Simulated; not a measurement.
**AlNH (doublet): inputs that go wrong at scale of all distances = 1.137**

3 inputs are run for AlNH (doublet) as typed; the log has to tell whether the result can be used and what must change.

Program: an electronic-structure code, Gaussian basis. Level of theory: the settings change from run to run. These are calculated values, not measurements.

16 further runs of the same task are left out: 5 for a known fault of the program, 10 that didn't finish, 1 set aside as unsound or not needed.

## Step 1: The system

The geometry derives from a PBE0/def2-TZVP stationary point (not a proven minimum). All distances are scaled together.

3 atoms, charge 0, spin multiplicity 2.

Atoms are counted from 1 here; the program's logs count them from 0.

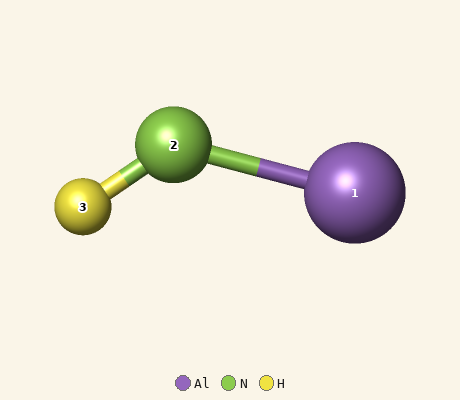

The geometry (aluminium purple, nitrogen green, hydrogen yellow); atoms are numbered from 1 in the order of the file.

## Step 2: Attempt 1

File in.yaml:

```yaml
crystal:
  periodic: [false, false, false]
  atoms:
    - {symbol: Al, position_ang: [0.000000, 0.037153, 0.723729]}
    - {symbol: N, position_ang: [0.000000, -0.121273, -1.245361]}
    - {symbol: H, position_ang: [0.000000, 0.690712, -2.067509]}
basis:
  gaussian: {orbitals: 6-31G}
magnetization: {spin_polarized: false, initial_magnetization: 1}
correlation: {method: fic_nevpt4_sd, electrons: valence, active_space: {window: {electrons: 1, orbitals: 8}}}
accuracy: high
scf: {lower_state_search: light}
scf: {max_iter: 3}
```

Launch:

```
dft run in.yaml --threads 1 --pin off --events-out ev --progress --plain --max-ram 2393MiB
```

Log:

```text
Error: YAML parse error: error: line 13 column 1: duplicate mapping key: scf, set DuplicateKeyPolicy in Options if acceptable
  --> <input>:13:1
   |
11 | accuracy: high
12 | scf: {lower_state_search: light}
13 | scf: {max_iter: 3}
   | ^ duplicate mapping key: scf, set DuplicateKeyPolicy in Options if acceptable
```

Run time: 0.03 s. Hardware: 1 thread of Arm Neoverse V1, shared host.

Diagnosis: Nothing was computed: the input was turned down at the start. Its message: «line 13 column 1: duplicate mapping key: scf, set DuplicateKeyPolicy in Options if acceptable» A key or section stands twice in the input, which the reader refuses. The cure: merge the two into one block.

## Step 3: Attempt 2

File in.yaml:

```yaml
crystal:
  periodic: [false, false, false]
  atoms:
    - {symbol: Al, position_ang: [0.000000, 0.037153, 0.723729]}
    - {symbol: N, position_ang: [0.000000, -0.121273, -1.245361]}
    - {symbol: H, position_ang: [0.000000, 0.690712, -2.067509]}
basis:
  gaussian: {orbitals: 6-31G}
magnetization: {spin_polarized: false, initial_magnetization: 1}
correlation: {method: sc_nevpt2, electrons: outside_noble_gas, active_space: {window: {electrons: 3, orbitals: 3}, states: [{multiplicity: 2, irrep: T2g, weights: [1]}]}}
accuracy: high
```

Same command.

Log:

```text
Functional definition: HF
  name "HF"
  cite "Fock, Z. Phys. 61, 126 (1930) doi:10.1007/BF01340294"
  parent pbe
  exchange = exact_x
  correlation = 0
the irreps are read with x along [0.000, 1.000, 0.000], y along [0.000, 0.000, 1.000] and z along [1.000, 0.000, 0.000] of the geometry given
539 factors; integrals over basis functions are off by at most 3.6e-9 eV
mean field evaluation 1: about -8070.7835 eV, gradient 3.7e1 eV
mean field evaluation 2: about -8070.8097 eV, gradient 3.7e1 eV
mean field evaluation 4: about -8076.1971 eV, gradient 3.4e0 eV
mean field evaluation 8: about -8077.1372 eV, gradient 1.7e0 eV
mean field evaluation 16: about -8077.1882 eV, gradient 1.2e-8 eV
mean field evaluation 32: about -8077.4292 eV, gradient 8.2e-5 eV
mean field evaluation 64: about -8077.1882 eV, gradient 9.0e-6 eV
mean field evaluation 96: about -8076.2134 eV, gradient 8.0e0 eV
mean field evaluation 128: about -8077.1882 eV, gradient 1.6e-2 eV
mean field evaluation 160: about -8076.1572 eV, gradient 3.5e0 eV
mean field -8077.42923984 eV, -296.8400494860 hartree, gradient 1.3e-8 eV, S^2 0.750000; 10 other end points of the search recorded, 0 dependent functions left out
reference -8077.42923984 eV, -296.8400494860 hartree; 11, 10 occupied and 13, 14 virtual orbitals, 539 factors
Error: the irrep T2g is not accepted for these orbitals, which take A', A'', or 1 to 2
```

Wall time 0.6 s (1 thread of Arm Neoverse V1, shared host).

Diagnosis: The run stopped with an error. The symmetry label isn't in the molecule's group. Fix: name an irrep that the log lists.

## Step 4: Attempt 3

File in.yaml:

```yaml
crystal:
  periodic: [false, false, false]
  atoms:
    - {symbol: Al, position_ang: [0.000000, 0.037153, 0.723729]}
    - {symbol: N, position_ang: [0.000000, -0.121273, -1.245361]}
    - {symbol: H, position_ang: [0.000000, 0.690712, -2.067509]}
basis:
  gaussian: {orbitals: 6-31G, point_charges: [{charge: -0.50, position_ang: [4.676, 0.879, 0.212]}]}
magnetization: {spin_polarized: false, initial_magnetization: 1}
correlation: {method: sc_nevpt2, electrons: all, active_space: {window: {electrons: 3, orbitals: 3}, states: [{multiplicity: 2, irrep: T2g, weights: [1]}]}}
```

The command is unchanged.

Log:

```text
Functional definition: HF
  name "HF"
  cite "Fock, Z. Phys. 61, 126 (1930) doi:10.1007/BF01340294"
  parent pbe
  exchange = exact_x
  correlation = 0
511 factors; integrals over basis functions are off by at most 1.5e-7 eV
mean field evaluation 1: about -8070.7767 eV, gradient 3.7e1 eV
mean field evaluation 2: about -8070.8009 eV, gradient 3.8e1 eV
mean field evaluation 4: about -8076.2309 eV, gradient 3.4e0 eV
mean field evaluation 8: about -8077.1817 eV, gradient 1.7e0 eV
mean field evaluation 16: about -8077.2357 eV, gradient 1.6e-1 eV
mean field evaluation 32: about -8068.1410 eV, gradient 2.5e1 eV
mean field evaluation 64: about -8077.5222 eV, gradient 1.0e-1 eV
mean field evaluation 96: about -8077.2377 eV, gradient 1.3e-1 eV
mean field evaluation 128: about -8077.4649 eV, gradient 2.3e0 eV
mean field -8077.52303036 eV, -296.8434962239 hartree, gradient 2.2e-6 eV, S^2 0.750000; 8 other end points of the search recorded, 0 dependent functions left out
reference -8077.52303036 eV, -296.8434962239 hartree; 11, 10 occupied and 13, 14 virtual orbitals, 511 factors
Error: the irrep T2g is not accepted for these orbitals, which take A, or 1 to 1
```

It took 0.42 s on 1 thread of Arm Neoverse V1, shared host.

Diagnosis: The run stopped with an error. The symmetry label isn't in the molecule's group. To mend it, name an irrep that the log lists.

## Step 5: Summary

```tsv
attempt	level	ended	cause	time
1	NEVPT4(SD)(1,8)/6-31G	refused	a key or section stands twice in the input, which the reader refuses	0.03 s
2	NEVPT2(3,3)/6-31G	stopped by an error	the symmetry label isn't in the molecule's group	0.6 s
3	NEVPT2(3,3)/6-31G	stopped by an error	the symmetry label isn't in the molecule's group	0.42 s
```

1 refused, 2 stopped by an error.
